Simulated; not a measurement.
# Relaxation around Zn on the Na site in NaYS₂

Zn on the Na site in NaYS₂, a crystal with space group R3̄m: neutral, in a supercell of 24 atoms whose total spin moment was set to 1 μB. The atoms were relaxed with LDA.

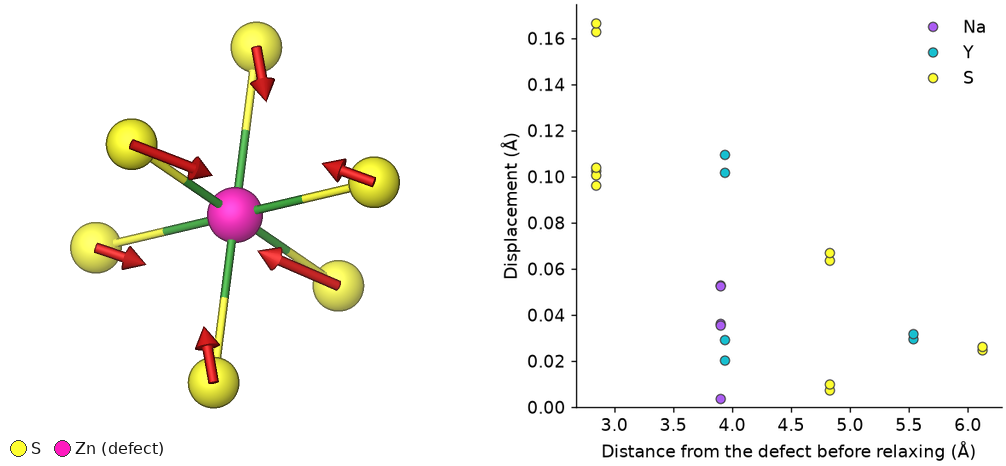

Left: the surroundings of the defect before relaxing, with arrows 9 times as long as the displacements. Right: how far each other atom moves.

The nearest neighbours of the Zn atom are six S. Their distance from it shrinks from 2.84 to 2.73 Å on average. They don't all do so alike: afterwards they lie between 2.70 and 2.78 Å away. The largest displacement of another atom is 0.17 Å; beyond 3.4 Å, half the shortest distance between a defect and its periodic image, no atom moves by more than 0.11 Å.

Measured cost: 10 s on 8 threads of Arm Neoverse V2, shared host (relaxation of atoms, LDA, spin-polarised, Na5Y6ZnS12, 24 atoms, k-mesh 1×1×1, cutoff 420 eV).
